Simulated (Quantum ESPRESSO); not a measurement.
# InTe (Pm-3m): the Te K absorption edge, part 3 of 4

Aim: the near-edge shape at the Te K edge of InTe (Pm-3m), and what the core hole does to it.

Quantum ESPRESSO 7.5; X-ray absorption near-edge structure, plane-wave PAW LDA, one-electron final states by a Lanczos continued fraction.

So far. Step 3 (Spectrum without a core hole, Te atom 1): Main maxima below 30 eV (height): 26.8 eV (1.24). A K edge sees empty p states on the absorber. Step 7 (Spectrum with XCH, Te atom 1): Main maxima below 30 eV (height): 26.0 eV (1.23). 

### Step 10. Supercell with HCH, Te atom 1

Level of this step: plane-wave PAW DFT, LDA, scalar-relativistic, self-consistent field (Quantum ESPRESSO).

The holes are 6.3 Å apart. Half a hole is Slater's transition state, a compromise that weakens the attraction.

Changed against the first core-hole run: core hole from full to half.

Input file scf.in:

```
&control
   calculation='scf', prefix='x', pseudo_dir='../pp', outdir='tmp', tprnfor=.true.
/
&system
   ibrav=0, nat=8, ntyp=3, nbnd=47
   ecutwfc=41, ecutrho=240
   occupations='smearing', smearing='mv', degauss=0.015
   tot_charge=0.5
/
&electrons
   conv_thr=8.0e-08, electron_maxstep=120
   mixing_beta=0.5
/
ATOMIC_SPECIES
Te0 1.0 Te.lda-n-kjpaw-1shch.UPF
Te 1.0 Te.lda-n-kjpaw.UPF
In 1.0 In.lda-dn-kjpaw.UPF
CELL_PARAMETERS angstrom
  3.61000000 3.61000000 3.61000000
  -3.61000000 3.61000000 -3.61000000
  -3.61000000 -3.61000000 3.61000000
ATOMIC_POSITIONS crystal
Te0  0.50000000 0.00000000 0.00000000
Te   0.50000000 0.50000000 0.50000000
Te   0.00000000 0.00000000 0.50000000
Te   0.00000000 0.50000000 0.00000000
In   0.00000000 0.00000000 0.00000000
In   0.00000000 0.50000000 0.50000000
In   0.50000000 0.00000000 0.50000000
In   0.50000000 0.50000000 0.00000000
K_POINTS automatic
5 5 5 0 0 0
```

On the command line:

```sh
> OMP_NUM_THREADS=1 mpirun --oversubscribe --bind-to none -np 4 pw.x -nk 4 -in scf.in > scf.out
```

Output:

```text
     [... banner and references ...]
[banner, memory and clock lines left out]
using ibrav=0 with symmetry is DISCOURAGED, use correct ibrav instead

     G-vector sticks info

     bravais-lattice index     =            0
     lattice parameter (alat)  =      11.8159  a.u.
     unit-cell volume          =    1269.9254 (a.u.)^3
     number of atoms/cell      =            8
     number of atomic types    =            3
     number of electrons       =        76.00
     number of Kohn-Sham states=           47
     kinetic-energy cutoff     =      41.0000  Ry
     charge density cutoff     =     240.0000  Ry
     scf convergence threshold =      8.0E-08
     mixing beta               =       0.5000
     number of iterations used =            8  plain     mixing
     Exchange-correlation= SLA  PZ   NOGX NOGC
                           (   1   1   0   0   0   0   0)

     celldm(1)=  11.815897  celldm(2)=   0.000000  celldm(3)=   0.000000
     celldm(4)=   0.000000  celldm(5)=   0.000000  celldm(6)=   0.000000

     crystal axes: (cart. coord. in units of alat)
               a(1) = (   0.577350   0.577350   0.577350 )
               a(2) = (  -0.577350   0.577350  -0.577350 )
               a(3) = (  -0.577350  -0.577350   0.577350 )

     reciprocal axes: (cart. coord. in units 2 pi/alat)
               b(1) = ( -0.000000  0.866025  0.866025 )
               b(2) = ( -0.866025  0.866025  0.000000 )
               b(3) = ( -0.866025  0.000000  0.866025 )

     PseudoPot. #1 for Te:     Pseudo is Projector augmented-wave + core cor, Zval =  6.5

     PseudoPot. #2 for Te:     Pseudo is Projector augmented-wave + core cor, Zval =  6.0

[...]
iteration #  8     ecut=    41.00 Ry     beta= 0.50
     Davidson diagonalization with overlap
     ethr =  3.61E-10,  avg # of iterations =  2.0

     End of self-consistent calculation

          k =-0.0000 0.0000 0.0000 (  5481 PWs)   bands (ev):

    -3.9179  -3.8436  -3.8436  -3.6716  -3.6716  -3.5812  -3.5812  -3.5812
    -3.5481  -3.5481  -3.5481  -3.5410  -3.5410  -3.5410  -3.4878  -3.4878
    -3.4878  -3.3937  -3.3937  -3.3937  -2.9603  -0.3849   0.3156   0.3156
     5.0568   5.0568   5.0568   5.2431   5.2431   5.2431   6.3396   6.3396
     6.3396   8.1199   9.0265   9.0265   9.0265  11.3174  11.3174  11.3174
    14.8213  14.8213  16.4459  16.4459  16.4459  16.6094  16.6095

     [... bands of 9 further k-points ...]

     the Fermi energy is    10.7674 ev

!    total energy              =   -2992.58958842 Ry
     total all-electron energy =   -100158.168198 Ry
     estimated scf accuracy    <       0.00000001 Ry
     smearing contrib. (-TS)   =      -0.00226295 Ry
     internal energy E=F+TS    =   -2992.58732547 Ry

     The total energy is F=E-TS. E is the sum of the following terms:
     one-electron contribution =    -130.26189113 Ry
     hartree contribution      =     133.45173733 Ry
     xc contribution           =    -248.13290764 Ry
     ewald contribution        =    -418.48914556 Ry
     one-center paw contrib.   =   -2329.15511847 Ry

     convergence has been achieved in   8 iterations

     Forces acting on atoms (cartesian axes, Ry/au):

     atom    1 type  1   force =    -0.00000000    0.00000000    0.00000000
     atom    2 type  2   force =    -0.00000000    0.00000000    0.00000000
     atom    3 type  2   force =    -0.00000000    0.00000000    0.00000000
[...]
atom    7 type  3   force =     0.00000000   -0.00000000    0.00000000
     atom    8 type  3   force =     0.00000000   -0.00000000   -0.00000000

     Total force =     0.000000     Total SCF correction =     0.000000

     XML data file, charge density, pseudopotentials, collected wavefunctions
```

It took 21 s on 4 MPI ranks of Arm Neoverse V2, shared host; peak memory 0.18 GiB; 85 s of CPU time.

Energy with the hole: -1362721.300 eV, cores included.

### Step 11. Spectrum with HCH, Te atom 1

Changed against the first core-hole run: core hole from full to half.

Input file xspectra.in:

```
&input_xspectra
   calculation='xanes_dipole', edge='K'
   prefix='x', outdir='tmp', xiabs=1, xe0=10.7674
   xonly_plot=.false., x_save_file='xanes.sav'
   xniter=3000, xcheck_conv=20, xerror=0.005
   xcoordcrys=.false., xepsilon(1)=1, xepsilon(2)=0, xepsilon(3)=0
/
&plot
   xnepoint=501, xemin=-10, xemax=70, terminator=.true., cut_occ_states=.true.
   xgamma=0.4
/
&pseudos
   filecore='../Te.wfc'
/
&cut_occ
   cut_desmooth=0.1, cut_stepl=0.05, cut_stepu=0.05, cut_ierror=1e-5
/
5 5 5 0 0 0
```

On the command line:

```sh
> OMP_NUM_THREADS=1 mpirun --oversubscribe --bind-to none -np 4 xspectra.x -nk 4 -in xspectra.in > xspectra.out
```

Output:

```text
     [... banner and references ...]
Reading input_file

     calculation: xanes_dipole

     xepsilon  [cartesian coordinates]:   1.000000   0.000000   0.000000

     xonly_plot: FALSE
        => complete calculation: Lanczos + spectrum plot

     filecore (core-wavefunction file): ../Te.wfc

     main plot parameters:
        cut_occ_states: TRUE
        gamma_mode:  constant
        -> using xgamma [eV]:  0.40
        xemin [eV]: -10.00
        xemax [eV]:  70.00
        xnepoint:  501
        xe0 [eV]:  10.767400 (energy zero read in input file)

[...]
x_save_file name:
     ->  xanes.sav
     x_save_file version:  2

     ... End STEP 1 ...

     ... Begin STEP 2 ...

     The spectrum is calculated using the following parameters:
        xe0 [eV]:   10.7674
        the occupied states are elimintate from the spectrum
        xemin [eV]: -10.00
        xemax [eV]:  70.00
        xnepoint:  501
        constant broadening parameter [eV]:    0.400
        Core level energy [eV]: -0.3181E+05
         (from electron binding energy of neutral atoms in X-ray data booklet)

     Cross-section successfully written in xanes.dat

     ... End STEP 2 ...

                                END JOB XSpectra
```

The job ended after 86 s (4 MPI ranks; peak memory 0.13 GiB).

```csv
E (eV),first run,this run
-2.0,0.48,0.50
-1.0,0.56,0.59
0.0,0.65,0.68
1.0,0.74,0.77
2.0,0.82,0.85
3.0,0.89,0.92
4.0,0.94,0.97
5.0,0.98,1.01
6.0,0.99,1.02
7.0,1.00,1.02
8.0,1.00,1.02
9.0,1.00,1.01
10.0,1.01,1.01
11.0,1.03,1.02
12.0,1.04,1.03
13.0,1.06,1.04
14.0,1.07,1.05
15.0,1.08,1.05
16.0,1.09,1.06
17.0,1.10,1.07
18.0,1.11,1.08
19.0,1.13,1.09
20.0,1.15,1.10
21.0,1.17,1.12
22.0,1.18,1.14
23.0,1.20,1.16
24.0,1.21,1.17
25.0,1.22,1.18
26.0,1.23,1.19
27.0,1.22,1.19
28.0,1.21,1.18
29.0,1.19,1.16
30.0,1.17,1.14
31.0,1.14,1.12
32.0,1.13,1.10
```

The scaled spectrum changes by 3 % r.m.s. The highest intensity below 24 eV stays at 23.9 eV.

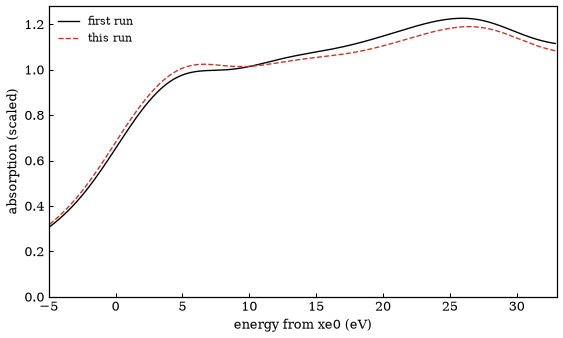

The effect of the change (core hole from full to half).

### Step 12. Reference energy of the supercell

The cell and mesh change for the next run, so it gets a reference energy of its own.

Input file scf.in:

```
&control
   calculation='scf', prefix='x', pseudo_dir='../pp', outdir='tmp', tprnfor=.true.
/
&system
   ibrav=0, nat=4, ntyp=2, nbnd=23
   ecutwfc=41, ecutrho=240
   occupations='smearing', smearing='mv', degauss=0.015
/
&electrons
   conv_thr=4.0e-08, electron_maxstep=120
   mixing_beta=0.5
/
ATOMIC_SPECIES
Te 1.0 Te.lda-n-kjpaw.UPF
In 1.0 In.lda-dn-kjpaw.UPF
CELL_PARAMETERS angstrom
  3.61000000 0.00000000 3.61000000
  0.00000000 3.61000000 3.61000000
  0.00000000 -3.61000000 3.61000000
ATOMIC_POSITIONS crystal
Te   0.50000000 0.25000000 0.75000000
Te   0.50000000 0.75000000 0.25000000
In   0.00000000 0.00000000 0.00000000
In   0.00000000 0.50000000 0.50000000
K_POINTS automatic
7 7 7 0 0 0
```

On the command line:

```sh
> OMP_NUM_THREADS=1 mpirun --oversubscribe --bind-to none -np 4 pw.x -nk 4 -in scf.in > scf.out
```

Output:

```text
     [... banner and references ...]
[banner, memory and clock lines left out]
Found identity + (  0.0000 -0.5000  0.5000) symmetry
     This is a supercell, fractional translations are disabled
     using ibrav=0 with symmetry is DISCOURAGED, use correct ibrav instead

     G-vector sticks info

     bravais-lattice index     =            0
     lattice parameter (alat)  =       9.6476  a.u.
     unit-cell volume          =     634.9627 (a.u.)^3
[...]
convergence has been achieved in   6 iterations

     Forces acting on atoms (cartesian axes, Ry/au):

     atom    1 type  1   force =    -0.00000000   -0.00000000    0.00000000
     atom    2 type  1   force =     0.00000000    0.00000000   -0.00000000
     atom    3 type  2   force =     0.00000000   -0.00000000   -0.00000000
     atom    4 type  2   force =     0.00000000   -0.00000000   -0.00000000

     Total force =     0.000000     Total SCF correction =     0.000000

     XML data file, charge density, pseudopotentials, collected wavefunctions
[key lines of the parts left out:]
!    total energy              =   -1503.21250840 Ry
the Fermi energy is    10.9312 ev
```

Wall time 5.7 s (4 MPI ranks); peak memory 0.1 GiB; 22 s of CPU time.

Reference energy: -689294.227 eV with the cores included.

### Step 13. Supercell with XCH, Te atom 1

A smaller cell brings the holes closer; here they are 5.1 Å apart.

Changed against the first core-hole run: supercell atoms from 8 to 4.

scf.in, as its differences from that of step 12:

```diff
@@ -4,3 +4,3 @@
 &system
-   ibrav=0, nat=4, ntyp=2, nbnd=23
+   ibrav=0, nat=4, ntyp=3, nbnd=24
    ecutwfc=41, ecutrho=240
@@ -13,2 +13,3 @@
 ATOMIC_SPECIES
+Te0 1.0 Te.lda-n-kjpaw-1sch.UPF
 Te 1.0 Te.lda-n-kjpaw.UPF
@@ -20,3 +21,3 @@
 ATOMIC_POSITIONS crystal
-Te   0.50000000 0.25000000 0.75000000
+Te0  0.50000000 0.25000000 0.75000000
 Te   0.50000000 0.75000000 0.25000000
```

Output:

```text
     [... banner and references ...]
[banner, memory and clock lines left out]
using ibrav=0 with symmetry is DISCOURAGED, use correct ibrav instead

     G-vector sticks info

     bravais-lattice index     =            0
     lattice parameter (alat)  =       9.6476  a.u.
     unit-cell volume          =     634.9627 (a.u.)^3
     number of atoms/cell      =            4
     number of atomic types    =            3
[...]
convergence has been achieved in   8 iterations

     Forces acting on atoms (cartesian axes, Ry/au):

     atom    1 type  1   force =    -0.00000000    0.00000000    0.00000000
     atom    2 type  2   force =     0.00000000   -0.00000000   -0.00000000
     atom    3 type  3   force =    -0.00000000   -0.00000000    0.00000000
     atom    4 type  3   force =     0.00000000    0.00000000   -0.00000000

     Total force =     0.000000     Total SCF correction =     0.000000

     XML data file, charge density, pseudopotentials, collected wavefunctions
[key lines of the parts left out:]
!    total energy              =   -1476.47383506 Ry
the Fermi energy is    11.2264 ev
```

The job ended after 7.5 s (4 MPI ranks; peak memory 0.11 GiB).

Energy with the hole: -657376.387 eV, cores included.

### Step 14. Spectrum with XCH, Te atom 1

Changed against the first core-hole run: supercell atoms from 8 to 4.

xspectra.in, as its differences from that of step 11:

```diff
@@ -2,3 +2,3 @@
    calculation='xanes_dipole', edge='K'
-   prefix='x', outdir='tmp', xiabs=1, xe0=10.7674
+   prefix='x', outdir='tmp', xiabs=1, xe0=11.2264
    xonly_plot=.false., x_save_file='xanes.sav'
@@ -17,2 +17,2 @@
 /
-5 5 5 0 0 0
+7 7 7 0 0 0
```

On the command line:

```sh
> OMP_NUM_THREADS=1 mpirun --oversubscribe --bind-to none -np 4 xspectra.x -nk 4 -in xspectra.in > xspectra.out
```

Output:

```text
     [... banner and references ...]
Reading input_file

     calculation: xanes_dipole

     xepsilon  [cartesian coordinates]:   1.000000   0.000000   0.000000

     xonly_plot: FALSE
        => complete calculation: Lanczos + spectrum plot

     filecore (core-wavefunction file): ../Te.wfc

     main plot parameters:
        cut_occ_states: TRUE
        gamma_mode:  constant
        -> using xgamma [eV]:  0.40
        xemin [eV]: -10.00
        xemax [eV]:  70.00
        xnepoint:  501
        xe0 [eV]:  11.226400 (energy zero read in input file)

[...]
x_save_file name:
     ->  xanes.sav
     x_save_file version:  2

     ... End STEP 1 ...

     ... Begin STEP 2 ...

     The spectrum is calculated using the following parameters:
        xe0 [eV]:   11.2264
        the occupied states are elimintate from the spectrum
        xemin [eV]: -10.00
        xemax [eV]:  70.00
        xnepoint:  501
        constant broadening parameter [eV]:    0.400
        Core level energy [eV]: -0.3181E+05
         (from electron binding energy of neutral atoms in X-ray data booklet)

     Cross-section successfully written in xanes.dat

     ... End STEP 2 ...

                                END JOB XSpectra
```

Elapsed: 62 s, on 4 MPI ranks; peak memory 0.09 GiB; 4.1 min of CPU time.

```csv
E (eV),first run,this run
-2.0,0.48,0.47
-1.0,0.56,0.55
0.0,0.65,0.64
1.0,0.74,0.72
2.0,0.82,0.81
3.0,0.89,0.88
4.0,0.94,0.93
5.0,0.98,0.97
6.0,0.99,0.99
7.0,1.00,1.00
8.0,1.00,1.00
9.0,1.00,1.01
10.0,1.01,1.02
11.0,1.03,1.03
12.0,1.04,1.04
13.0,1.06,1.06
14.0,1.07,1.07
15.0,1.08,1.08
16.0,1.09,1.09
17.0,1.10,1.11
18.0,1.11,1.12
19.0,1.13,1.14
20.0,1.15,1.16
21.0,1.17,1.18
22.0,1.18,1.19
23.0,1.20,1.21
24.0,1.21,1.22
25.0,1.22,1.23
26.0,1.23,1.23
27.0,1.22,1.22
28.0,1.21,1.21
29.0,1.19,1.19
30.0,1.17,1.17
31.0,1.14,1.15
32.0,1.13,1.13
```

The scaled spectrum changes by 1 % r.m.s. The highest intensity below 24 eV stays at 23.9 eV.

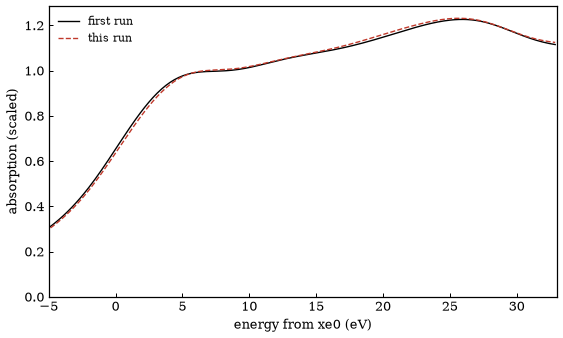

The effect of the change (supercell atoms from 8 to 4).

The photon energy of the zero moves by +0.02 eV.

### Step 15. Supercell without a hole, the energy reference

The cell and mesh change for the next run, so it gets a reference energy of its own.

Input file scf.in:

```
&control
   calculation='scf', prefix='x', pseudo_dir='../pp', outdir='tmp', tprnfor=.true.
/
&system
   ibrav=0, nat=8, ntyp=2, nbnd=47
   ecutwfc=41, ecutrho=240
   occupations='smearing', smearing='mv', degauss=0.015
/
&electrons
   conv_thr=8.0e-08, electron_maxstep=120
   mixing_beta=0.5
/
ATOMIC_SPECIES
Te 1.0 Te.lda-n-kjpaw.UPF
In 1.0 In.lda-dn-kjpaw.UPF
CELL_PARAMETERS angstrom
  3.61000000 3.61000000 3.61000000
  -3.61000000 3.61000000 -3.61000000
  -3.61000000 -3.61000000 3.61000000
ATOMIC_POSITIONS crystal
Te   0.50000000 0.00000000 0.00000000
Te   0.50000000 0.50000000 0.50000000
Te   0.00000000 0.00000000 0.50000000
Te   0.00000000 0.50000000 0.00000000
In   0.00000000 0.00000000 0.00000000
In   0.00000000 0.50000000 0.50000000
In   0.50000000 0.00000000 0.50000000
In   0.50000000 0.50000000 0.00000000
K_POINTS automatic
3 3 3 0 0 0
```

On the command line:

```sh
> OMP_NUM_THREADS=1 mpirun --oversubscribe --bind-to none -np 4 pw.x -nk 4 -in scf.in > scf.out
```

Output:

```text
     [... banner and references ...]
[banner, memory and clock lines left out]
Found identity + (  0.0000 -0.5000 -0.5000) symmetry
     This is a supercell, fractional translations are disabled
     using ibrav=0 with symmetry is DISCOURAGED, use correct ibrav instead

     G-vector sticks info

     bravais-lattice index     =            0
     lattice parameter (alat)  =      11.8159  a.u.
     unit-cell volume          =    1269.9254 (a.u.)^3
[...]
atom    1 type  1   force =     0.00000000   -0.00000000    0.00000000
     atom    2 type  1   force =    -0.00000000    0.00000000    0.00000000
     atom    3 type  1   force =     0.00000000    0.00000000   -0.00000000
[...]
atom    7 type  2   force =    -0.00000000    0.00000000    0.00000000
     atom    8 type  2   force =    -0.00000000    0.00000000    0.00000000

     Total force =     0.000000     Total SCF correction =     0.000000

     XML data file, charge density, pseudopotentials, collected wavefunctions
[key lines of the parts left out:]
!    total energy              =   -3006.40800092 Ry
the Fermi energy is    11.1091 ev
convergence has been achieved in   9 iterations
```

Elapsed: 9.7 s, on 4 MPI ranks; peak memory 0.16 GiB; 39 s of CPU time.

Reference energy: -1378588.222 eV with the cores included.

### Step 16. Supercell with XCH, Te atom 1

A test of how far the result depends on this setting.

Changed against the first core-hole run: k-point spacing of the field to 0.6.

scf.in, as its differences from that of step 15:

```diff
@@ -4,3 +4,3 @@
 &system
-   ibrav=0, nat=8, ntyp=2, nbnd=47
+   ibrav=0, nat=8, ntyp=3, nbnd=48
    ecutwfc=41, ecutrho=240
@@ -13,2 +13,3 @@
 ATOMIC_SPECIES
+Te0 1.0 Te.lda-n-kjpaw-1sch.UPF
 Te 1.0 Te.lda-n-kjpaw.UPF
@@ -20,3 +21,3 @@
 ATOMIC_POSITIONS crystal
-Te   0.50000000 0.00000000 0.00000000
+Te0  0.50000000 0.00000000 0.00000000
 Te   0.50000000 0.50000000 0.50000000
```

Output:

```text
     [... banner and references ...]
[banner, memory and clock lines left out]
using ibrav=0 with symmetry is DISCOURAGED, use correct ibrav instead

     G-vector sticks info

     bravais-lattice index     =            0
     lattice parameter (alat)  =      11.8159  a.u.
     unit-cell volume          =    1269.9254 (a.u.)^3
     number of atoms/cell      =            8
     number of atomic types    =            3
[...]
atom    1 type  1   force =     0.00000000   -0.00000000   -0.00000000
     atom    2 type  2   force =     0.00000000    0.00000000   -0.00000000
     atom    3 type  2   force =    -0.00000000    0.00000000    0.00000000
[...]
atom    7 type  3   force =    -0.00000000    0.00000000   -0.00000000
     atom    8 type  3   force =     0.00000000    0.00000000    0.00000000

     Total force =     0.000000     Total SCF correction =     0.000000

     XML data file, charge density, pseudopotentials, collected wavefunctions
[key lines of the parts left out:]
!    total energy              =   -2979.65061010 Ry
the Fermi energy is    11.2916 ev
convergence has been achieved in   8 iterations
```

Elapsed: 11 s, on 4 MPI ranks; peak memory 0.16 GiB.

Energy with the hole: -1346670.127 eV, cores included.

(Part 3 of 4 ends here.)

[Banner, clock and machine lines of the logs are left out without a mark of their own.]

[Logs are printed without paths, hosts, clocks, repeated set-up lines and the standing remarks that a program may print on its own settings, such as how far it seeks lower states.]

[Hosts, paths, dates, database ids (printed as entryN), source tags and the programs' standing remarks are cut or masked in the printed files.]

[Lists of maxima count a maximum above −3 eV only where it reaches 4 % of the highest in the window and stands out from its surroundings by 2 % of it (1.5 % where it reaches 55 %); shoulders and weaker maxima are passed over, and of the rest the first, up to two pre-edge ones and the few strongest are named.]
